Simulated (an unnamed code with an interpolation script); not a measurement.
# WSe₂: electron bands, LDA and G₀W₀

WSe₂ (space group P6₃/mmc, No. 194), with a = 3.290 Å and c = 12.970 Å. Quasiparticle bands (G₀W₀ on LDA, by the program with an interpolation) beside the Kohn–Sham bands that they start from. The corrections were computed on a mesh of k-points and interpolated to the path. Each set has its zero at its valence-band top.

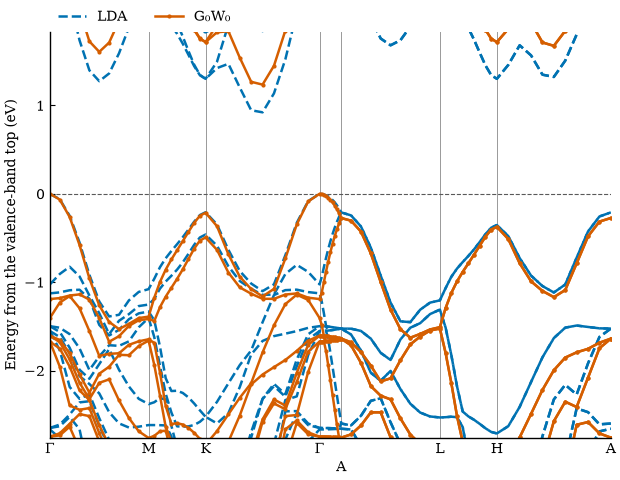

The gap on this path opens from 0.92 eV in LDA to 1.24 eV with the quasiparticle corrections. Along this path the valence-band top lies at Γ and the conduction-band bottom between K and Γ (about 50 % of the way from K). The highest filled band spans 1.45 eV in LDA and 1.63 eV in G₀W₀. Spin–orbit coupling is left out; with W in the crystal it would split and shift some of these bands, gaps included.

Measured cost of this study's runs, whether or not they are used above (LDA, WSe2, 6 atoms, k-mesh 6×6×2, cutoff 420 eV), all on 1 × NVIDIA H100 80GB HBM3 (shared by up to 6 runs) with 3 threads of AMD EPYC 7R13 (Zen 3), shared host:

| run | empty bands | screening cutoff | frequencies | wall time |
| --- | --- | --- | --- | --- |
| SCF and Wannier overlaps | – | – | – | 75 s |
| G0W0 | 409 | 130 eV | contour deformation | 53 s |
